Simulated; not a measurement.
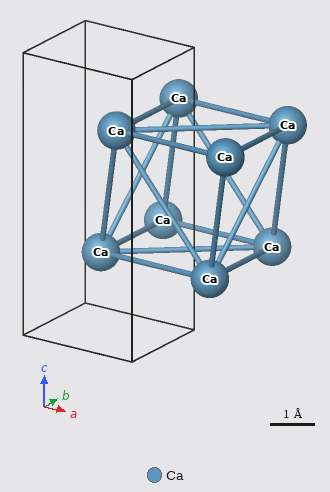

*The input geometry (ball-and-stick view of the cell of the calculation, repeated 2 × 2 × 1, seen slightly off an axis). An atom can appear more than once, as a periodic image.*

Near neighbours in the periodic cell (some may lie outside the picture): Ca has 12 Ca at 3.98 to 4.03 Å.

Single-point calculation, with input and output: Ca

The run: single-point calculation of Ca (2 atoms in the cell). Method and program: DFT r2SCAN, scalar-relativistic, plane waves, PAW, no spin polarisation.

The structure derives from an entry of the Crystallography Open Database. It belongs to a series of runs on one base structure; here: strain +0.000 along x and y, +0.015 along z, atoms carried along.

## The input
```yaml
crystal:
  lattice:
    - [3.9799995206, 0.0, 0.0]
    - [-1.9899997603, 3.4467806919, 0.0]
    - [0.0, 0.0, 6.6178]
  atoms:
    - { symbol: Ca, position: [0.3333333333, 0.6666666667, 0.25] }
    - { symbol: Ca, position: [0.6666666667, 0.3333333333, 0.75] }
basis:
  ecutwfc: 500
kpoints:
  mp_grid: { grid: [12, 12, 8] }
hamiltonian:
  xc: r2scan
scf:
  occupations: { method: gaussian, width: 0.15 }
output:
  forces: true
  stress: true
  eigenvalues: true
```

Run on 1 thread of Oxide Virtual Turin-like (Zen 5), 32 GiB of memory available, shared host.

Launch command:
```bash
dft run input.yaml --threads 1 --pin off --max-ram 2560MiB --backend cpu --events-out ev --progress --plain --runs-dir out
```

## Log
```
Engine: dft, x86_64-unknown-linux-gnu
Pseudopotentials: kind: paw
Pseudopotential: Ca, paw, valence charge 10, recommended cutoff 500 eV (meta_gga), Ca.paw
Functional definition: r2SCAN
  parameter k0 = 0.174
  parameter k1 = 0.065
  parameter a1 = 4.9479
  exchange = r2scan_x(k0 = k0, k1 = k1, a1 = a1)
  correlation = r2scan_c
Crystal: 2 atoms, lattice volume = 90.784 Å³
Basis set: ecut = 500 eV, 2311 PW (Γ), exchange–correlation on 120×120×200 points (64 copies of the dense FFT grid, shifted against one another)
Bands: 14, of which v1, the nominal top of the filled ones, is band 10 counted from 1 (9 counted from 0)
Symmetry: 24 space group operations
Space group: P63/mmc (ITA 194), of the structure as read, at distance tolerance 4.5e-5 Å
k-points: 95 of 1152
Non-local potential: Ca, projectors of the file, l = 0: 3, l = 1: 2, l = 2: 2
PAW form: soft (Blöchl's): semilocal exchange-correlation on the pseudo side does not see the compensation charge
PAW frozen core: Ca, regenerated for the run's functional (the file was generated under x = pbe(κ = 0.804, μ = 0.2195149727645171), c = pbe(β = 0.06672455060314922))
PAW one-centre angular grid: Ca, 302 points (default); XC on 160 Gauss nodes
Initial density: superposition of atomic densities (neutral atoms: chi_scale 0, normalization atom), corrected by the library's trained network
Initial wavefunctions: pseudopotential atomic-orbital guess
Functional: x = r2scan, c = r2scan; τ floored in thin density (d = 2e-4 eV/Å³)
SCF iter   1: F=—  HF=-3643.309579 eV  |F-HF|=—  |Δ(HF+E_count)|=         —  Δρ=4.58e-3  dr2=2.34e-2  dr2_τ=1.98e-3  ethr=1.77e-3  ⟨swp⟩=7.1  Hψ=8495  notcnv=0
preconditioner: auto → Kerker (q_TF=auto, 2.120 Å⁻¹)  [metal: Δε(μ)=0.016 eV  Ē_g=2.791 eV  σ=0.150 eV  W_gap=0.06  n_scr=22 (ndim 8)  ℏωp=7.8 eV  f_vac=0.000  D(μ)=2.35/eV (n_scr^D=22)]
SCF iter   2: F=—  HF=-3643.337178 eV  |F-HF|=—  |Δ(HF+E_count)|=   2.76e-2  Δρ=2.47e-3  dr2=8.80e-3  dr2_τ=1.27e-4  ethr=1.17e-4  ⟨swp⟩=3.0  Hψ=3199  notcnv=0
SCF iter   3: F=—  HF=-3643.335705 eV  |F-HF|=—  |Δ(HF+E_count)|=   1.47e-3  Δρ=6.88e-4  dr2=9.83e-4  dr2_τ=3.01e-5  ethr=4.40e-5  ⟨swp⟩=2.7  Hψ=2197  notcnv=0
SCF iter   4: F=—  HF=-3643.335557 eV  |F-HF|=—  |Δ(HF+E_count)|=   1.48e-4  Δρ=1.29e-4  dr2=1.01e-5  dr2_τ=1.94e-6  ethr=4.92e-6  ⟨swp⟩=3.0  Hψ=2330  notcnv=0
SCF iter   5: F=—  HF=-3643.335564 eV  |F-HF|=—  |Δ(HF+E_count)|=   7.04e-6  Δρ=1.78e-5  dr2=2.54e-7  dr2_τ=5.06e-8  ethr=5.05e-8  ⟨swp⟩=2.0  Hψ=2320  notcnv=0
SCF iter   6: F=-3643.335565 eV  HF=-3643.335565 eV  |F-HF|=5.41e-9  |Δ(HF+E_count)|=   4.57e-7  Δρ=4.02e-6  dr2=1.61e-8  dr2_τ=1.05e-9  ethr=5.00e-10  ⟨swp⟩=6.4  Hψ=7009  notcnv=0
SCF 1 converged in 6 iterations: F = -3643.335565 eV  dr2 = 1.61e-8
  greatest PAW one-centre occupation: 0.995 electrons in one spin orbital (limit 2), on the Ca atom at site 1 (counted from 0), in its partial waves of l = 0
```

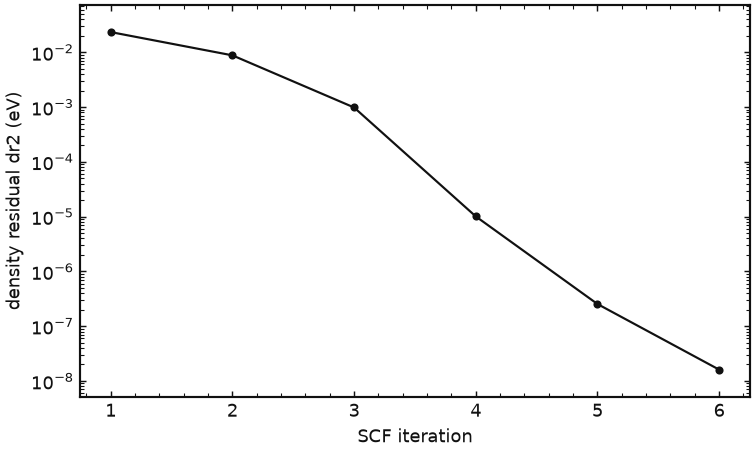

*Convergence of the self-consistent field: density residual dr2 against the SCF iteration.*

The residual falls at every step.

```
SCF converged after 6 iterations
Free energy (F): -3643.335565 eV
Harris-Foulkes:  -3643.335565 eV  (|F-HF|=5.41e-9)
Internal energy: -3643.308174 eV  (E = F + TS)
E sigma→0 (E₀):  -3643.321869 eV
Entropy (-TS):   -0.027390 eV (-13.695 meV/atom)
Fermi energy:    4.536729 eV
--- Per-component energies (eV) ---
  E_band       = -380.185391
  E_kinetic    = 548.809448
  E_local      = -1736.701740  (includes V_loc(G=0)·N_el)
  E_nonlocal   = 126.132475
  E_hartree    = 581.165282
  E_xc         = -269.175609
  E_vxc        = -381.696391  (∫ρ·V_xc dr)
  E_paw        = -1727.278866  (= ΣΔE_a)
  E_vpaw       = -122.227800  (= ΣTr[D̂ρ^β])
  E_aug_tail   = -0.000008  (compensation charges beyond the density's cutoff)
  E_vtau       = 23.169084  (kinetic-family band-sum trace: ∫τ·v_τ [+ j·A + Jᵃ·Aᵃ] dr)
  E_ewald      = -1165.817826
  E_core_change = -0.441331  (= ΣΔE_core)
  E_smearing   = -0.027390  (= −TS)
  E_closure    = 0.000000  (closes the sum)
  Σ components = -3643.335565   (vs F -3643.335565, Δ=0.00e0)
--- Forces (eV/Å), atoms counted from 1 ---
  atom   1  Ca     0.00000000    -0.00000000    -0.00000000
  atom   2  Ca    -0.00000000     0.00000000     0.00000000
  max |Σ_I F_I| component: 0.00e0 eV/Å
--- Stress (GPa, compression-positive) ---
       -0.587397      -0.000000       0.000000
       -0.000000      -0.587397       0.000000
        0.000000       0.000000      -1.056673
  P = ⅓ Tr σ = -0.7438 GPa (-7.438 kbar)
--- Band table (eV; the first three rows and the last of 95) ---
  k-point 0: bands = ["-39.4783", "-39.4689", "-19.6106", "-19.5257", "-19.5257", "-19.5117", "-19.5117", "-19.5045", "0.3196", "3.4913", "4.0676", "6.9874", "7.0713", "7.0713"]
  k-point 1: bands = ["-39.4779", "-39.4693", "-19.6067", "-19.5251", "-19.5251", "-19.5123", "-19.5123", "-19.5086", "0.3846", "3.0533", "4.4845", "6.9205", "7.0551", "7.0551"]
  k-point 2: bands = ["-39.4769", "-39.4703", "-19.5953", "-19.5236", "-19.5236", "-19.5203", "-19.5138", "-19.5138", "0.5777", "2.4312", "5.0505", "6.7262", "7.0306", "7.0306"]
  k-point 94: bands = ["-39.4653", "-39.4653", "-19.5979", "-19.5979", "-19.5812", "-19.5812", "-19.5277", "-19.5277", "4.6902", "4.6902", "4.8742", "4.8742", "5.1858", "5.1858"]
```

## Key numbers

| quantity | value |
| --- | --- |
| outcome | converged |
| space group (tolerance 0.01 Å) | P6₃/mmc (194) |
| electrons treated | 20 |
| free energy | −3643.3356 eV |
| Fermi energy | 4.537 eV |
| gap on the k-point mesh | none (metallic) |
| pressure | −0.74 GPa |
| largest force (length of the vector) | under 0.001 eV/Å |
| wall time | 7.1 s |
| peak memory | 0.64 GiB |
